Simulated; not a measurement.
# V_N (site 1) (+1) in a 24-atom cell of Al2GaN3 (Cm), part 2 of 2

Aim: the structure, spin and electronic states of V_N (site 1) in Al2GaN3 (Cm) with charge +1. The model is a cell of 24 host atoms with 1 N taken out.

Plane-wave PAW DFT, LDA; relaxation and single points of a defect supercell at fixed charge in a uniform background.

So far: The starting structure; Relaxation, LDA.

**3. Levels and charges at this geometry**

Level of this step: plane-wave PAW DFT, LDA; single point of a charged defect supercell on the structure relaxed with LDA; PAW set soft_1.

The relaxed structure is kept and the sampling changed to a 2×2×2 shifted mesh. This run also reports how far each state near the gap is spread.

The sampling is now a 2×2×2 shifted mesh.

Contents of qp1.point/input.yaml:

```yaml
crystal:
  checkpoint: "../qp1.relax.run"
  host: checkpoint
total_charge: 1
basis:
  ecutwfc: 420
  xc_grid: 2
hamiltonian:
  xc: lda
  pseudopotentials: { kind: paw, paw: { folder: soft_1 }, xc_functional: pbe }
kpoints:
  mp_grid: { grid: [2, 2, 2], shift: [0.5, 0.5, 0.5] }
scf:
  occupations: { method: fermi_dirac, width: 0.01 }
  max_iter: 60
output:
  forces: true
  eigenvalues: true
  charged_corrections:
    epsilon: [[4.98, 0.0, -0.08], [0.0, 4.83, 0.0], [-0.08, 0.0, 4.87]]
    static_epsilon: [[9.47, 0.0, -0.51], [0.0, 8.52, 0.0], [-0.51, 0.0, 8.8]]
    defect_position: [0.409165, 0.636662, 0.515055]
  eigenstates: { localisation: true }
  populations: true
  band_densities: [{ bands: [v1, v1] }, { bands: [c1, c1] }]
  write_density: true
  write_potential: true
  volumetric_format: npy
checkpoint:
  write: "../qp1.point.run"
  compress: false
  write_wavefunctions: false
  write_every: 100000
```

Run with:

```sh
$ dft run input.yaml --threads 8 --pin off --max-ram 15073MiB --backend cpu --events-out ev --progress --plain --runs-dir out
```

Numbers of over 12 decimals in the logs are rounded to 6 here.

The program printed:

```text
[...]
crystal.checkpoint: the structure is that of <dir>, a `relax` run, at its step 8: its result, under lda at a charge of 1 e; 23 atoms read, 0 with a starting moment; no density is read with it (checkpoint.read); crystal.structure_sha256 for this input is
[...]
Crystal: 23 atoms, lattice volume = 251.943 Å³
Basis set: ecut = 420 eV, 4951 PW (Γ), exchange–correlation on 90×80×100 points (8 copies of the dense FFT grid, shifted against one another)
Bands: 88, of which v1, the nominal top of the filled ones, is band 65 counted from 1 (64 counted from 0)
Symmetry: 1 space group operations
[...]
k-points: 4 of 8 (time reversal used)
[...]
SCF iter   1: F=—  HF=-23095.344759 eV  |F-HF|=—  |Δ(HF+E_count)|=         —  Δρ=1.39e-1  dr2=5.01e1  ethr=3.10e-3  ⟨swp⟩=6.2  Hψ=1359  notcnv=0  defer=21
[...]
SCF iter   9: F=-23078.316756 eV  HF=-23078.316756 eV  |F-HF|=7.68e-8  |Δ(HF+E_count)|=   3.95e-7  Δρ=6.55e-6  dr2=9.34e-8  ethr=7.69e-11  ⟨swp⟩=16.8  Hψ=2973  notcnv=0
SCF 1 converged in 9 iterations: F = -23078.316756 eV  dr2 = 9.34e-8
[...]
SCF converged after 9 iterations
Free energy (F): -23078.316756 eV
[...]
Internal energy: -23078.316756 eV  (E = F + TS)
E sigma→0 (E₀):  -23078.316756 eV
Fermi energy:    9.666592 eV
[...]
--- Forces (eV/Å), atoms counted from 1 ---
  atom   1  Al    -0.06779152    -0.00223131    -0.04166220
  atom   2  Al    -0.09222405    -0.03763739    -0.04287034
  atom   3  Al    -0.06516316     0.06509853     0.04260089
  [... 4 atoms left out ...]
  atom   8  N      0.02502793    -0.04247265     0.04571778
  atom   9  N      0.01904905     0.08134916     0.00084914
  atom  10  N     -0.01935216    -0.06191223    -0.00114175
  atom  11  N      0.03539377    -0.06355359     0.00489459
  [... 2 atoms left out ...]
  atom  14  Al     0.06422312    -0.08614372    -0.00595287
  [... 7 atoms left out ...]
  atom  22  N     -0.06001623     0.01039255     0.02212471
  atom  23  N      0.02237369    -0.12221604     0.03209943
  max |Σ_I F_I| component: 1.35e-4 eV/Å
[...]
F Makov-Payne    = n/a  (the rows are of the electrons' constant alone; dft place-levels tells what screens the charge)
[...]
--- Band table (eV) ---
[...]
[... further k-points left out ...]
--- Löwdin populations: 23 sites ---
  site symbol       q [e]
     0     Al      2.0436
     1     Al      2.0647
     2     Al      2.0665
  [... 4 atoms left out ...]
     7      N      5.9063
     8      N      5.7888
     9      N      5.8532
    10      N      5.9150
  [... 2 atoms left out ...]
    13     Al      2.0875
  [... 7 atoms left out ...]
    21      N      5.8446
    22      N      5.9118
  spilling = 0.004222 (of n_electrons = 130.000000)
--- Band densities, each state counted as filled ---
  window                                       electrons  max residual (eV)  cut levels
  bands: [v1, v1]                               2.000000            6.4e-10           0
  bands: [c1, c1]                               2.000000             2.1e-4           0
```

The job ended after 2.5 s (8 threads of Arm Neoverse V2, shared host; peak memory 0.68 GiB; 17 s of CPU time).

The column dr2 measures how far the density is from self-consistency, as an energy; F and HF (Harris–Foulkes) agree once it is small.

Under LDA at a 2×2×2 shifted mesh the largest force component on this structure is 0.21 eV/Å, so it isn't at rest in these settings.

From eigenstates.tsv, first k-point; energies on the run's zero. The participation number counts the atoms that a state is spread over, of 23; bands count from 0.

```tsv
spin	band	energy (eV)	occupation	participation	largest share on	share
both	59	6.700	2.00	8.7	N7	0.17
both	60	6.850	2.00	11.2	N8	0.17
both	61	6.902	2.00	11.5	N23	0.15
both	62	7.095	2.00	10.7	N21	0.18
both	63	7.168	2.00	14.0	N21	0.14
both	64	7.961	2.00	11.4	Al14	0.15
both	65	11.376	0.00	10.0	Al3	0.19
both	66	11.740	0.00	10.8	Al2	0.20
both	67	11.969	0.00	10.1	Al14	0.20
both	68	12.819	0.00	21.2	Al2	0.07
both	69	13.157	0.00	22.0	Al4	0.06
```

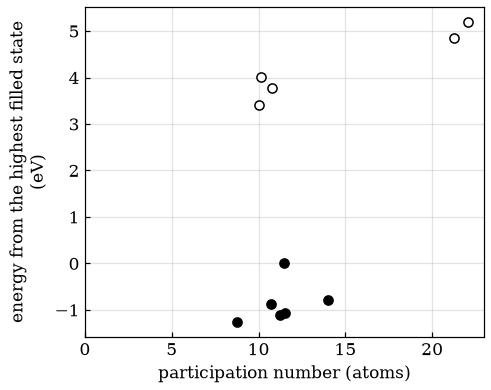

States next to the filling edge at the first k-point: energy against spread. Filled marks are occupied, open marks empty.

Under LDA at the first k-point of a 2×2×2 shifted mesh, the highest filled state is spread over 11 of 23 atoms, and the lowest empty one, 3.41 eV above it, is spread over 10 of 23 atoms.

Valence electrons by atom (Löwdin), nearest atoms first, with the excess over far atoms of the same element, which can also hold differences between inequivalent host sites (the log counts sites from 0):

```tsv
atom	distance from the centre (Å)	electrons	excess
Al14	1.92	2.088	0.181
Al2	1.94	2.065	0.159
Al3	1.95	2.067	0.160
Al1	1.99	2.044	0.137
N9	3.04	5.789	-0.079
N23	3.06	5.912	0.044
N10	3.06	5.853	-0.015
N11	3.07	5.915	0.047
```

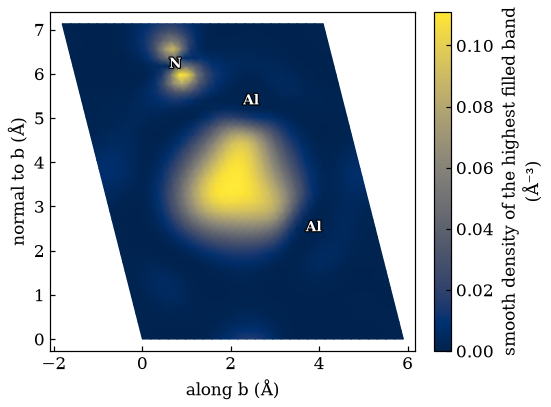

Smooth density of the highest filled band in the bc plane at fractional x = 0.409, through the centre, with atoms of Al and N within 0.45 Å of it.

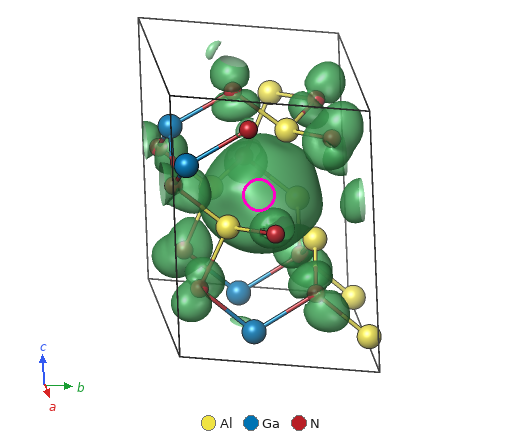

Surface of smooth density of the highest filled band = 0.015 Å⁻³, which holds about 70 % of the integral of its size. A ring marks the centre wherever it is empty.

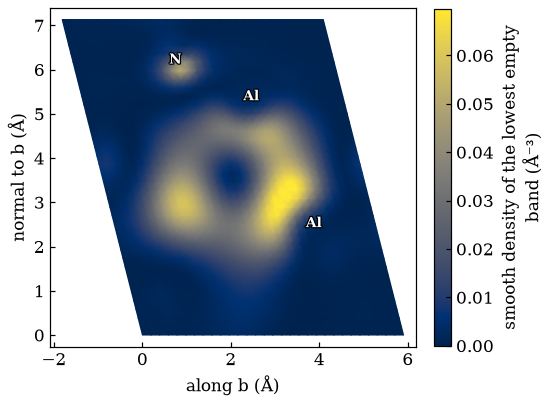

Smooth density of the lowest empty band in the bc plane at fractional x = 0.409, through the centre, with atoms of Al and N within 0.45 Å of it.

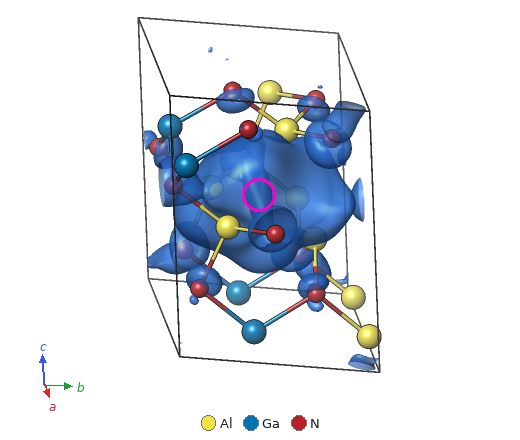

Surface of smooth density of the lowest empty band = 0.013 Å⁻³, which holds about 70 % of the integral of its size. A ring marks the centre wherever it is empty.

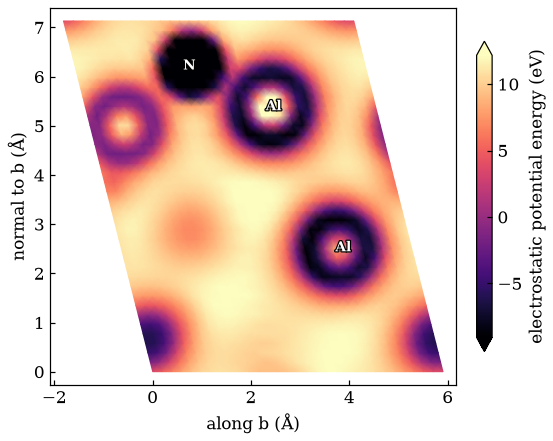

Electrostatic potential energy in the bc plane at fractional x = 0.409, through the centre, with atoms of Al and N within 0.45 Å of it. With pseudopotentials it is smooth inside the atoms' cores, unlike the true potential.

**4. A series in k-mesh**

Contents of qp1.s0/input.yaml:

```yaml
crystal:
  checkpoint: "../qp1.relax.run"
  host: checkpoint
total_charge: 1
basis:
  ecutwfc: 420
  xc_grid: 2
hamiltonian:
  xc: lda
  pseudopotentials: { kind: paw, paw: { folder: soft_1 }, xc_functional: pbe }
kpoints:
  mp_grid: { grid: [1, 1, 1] }
scf:
  occupations: { method: fermi_dirac, width: 0.01 }
  max_iter: 60
output:
  forces: true
  eigenvalues: true
  charged_corrections:
    epsilon: [[4.98, 0.0, -0.08], [0.0, 4.83, 0.0], [-0.08, 0.0, 4.87]]
    static_epsilon: [[9.47, 0.0, -0.51], [0.0, 8.52, 0.0], [-0.51, 0.0, 8.8]]
    defect_position: [0.409165, 0.636662, 0.515055]
checkpoint:
  write: "../qp1.s0.run"
  compress: false
  write_wavefunctions: false
  write_every: 100000
```

Single points on the same structure, on Arm Neoverse V2, shared host:

```tsv
setting	threads	energy less the last (eV)	largest force (eV/Å)	SCF cycles	time	peak memory (GiB)
1x1x1 Gamma	8	2.8288	0.977	11	0.76 s	0.34
1x1x1 quarter point	8	-0.0169	0.006	10	0.99 s	0.38
1x1x1 zone corner	8	-2.4600	0.673	10	0.76 s	0.40
2x2x2 Gamma	8	0.1296	0.262	9	1.7 s	1.0
3x3x3 Gamma	8	0.0000	0.239	9	5.5 s	1.1
```

From the caveats of place-levels on the LDA run of this state at a 2×2×2 shifted mesh, each cut to its opening words:

- charge +1: it parts from the run at its places by a charge that spreads by about 1.2 Å along one vector (1 Å or more is wide), by its potential at epsilon [[4.98, 0, [...]
- charge +1: its displacements don't fall off away from the defect: farther atoms stand 0.011 Å off the host's places

**5. Summary of results**

```yaml
charge: +1
total_moment: none, the run has no spin polarisation
energy_gained_in_the_first_finished_relaxation_of_this_state_as_set_up: 0.71 eV, from the randomly displaced start
largest_displacement_from_the_ideal_sites: 0.08 Å
atoms_nearest_to_the_centre: Al 1.92, Al 1.94, Al 1.95, Al 1.99, N 3.04, N 3.06, N 3.06, N 3.07, N 3.08, N 3.10, N 3.11, N 3.11, N 3.11, N 3.12 Å
highest_filled_state_at_the_first_k_point: spread over 11 of 23 atoms
lowest_empty_state_at_the_first_k_point: 3.41 eV above it, spread over 10 of 23 atoms
```

**Reading.** At charge +1 the cell relaxes by 0.71 eV from its start (a figure that depends in part on that start) in its first finished relaxation; after the last one (LDA) atoms stand up to 0.08 Å from the ideal sites; at the first k-point the highest filled state is spread over 11 of 23 atoms and the lowest empty one lies 3.41 eV above it. place-levels (LDA) holds charge +1 at 0 μB, and puts (+2/+1) at -0.27 eV and (+1/0) at 3.26 eV above the valence top, with a gap of 3.54 eV. The energy fell by 0.712 eV from the randomly displaced start; against the sites as typed, Al1 ends farthest off, by 0.08 Å, once the mean shift is taken out. Against a neutral run at the same places, place-levels reads the difference in charge as wide (1.19 Å where it is widest against the cell, wide from 0.95 Å); the carrier so read can be that of either run. Limits: the images are only 5.9 Å apart; LDA makes the gap too small and tends to spread out bound carriers; force components of up to 0.21 eV/Å remain in a run at the final settings.

[Logs are printed without paths, hosts, clocks, repeated set-up lines and the standing remarks that a program may print on its own settings, such as how far it seeks lower states.]

[Hosts, paths, dates, database ids (printed as entryN), source tags and the programs' standing remarks are cut or masked in the printed files.]

[A defect's name tells the site on which it was built; relaxed atoms can leave that site.]

[For some hosts the program warned that the k-mesh of the response run may be too coarse for force constants and the static dielectric constant; such warnings are not shown here.]
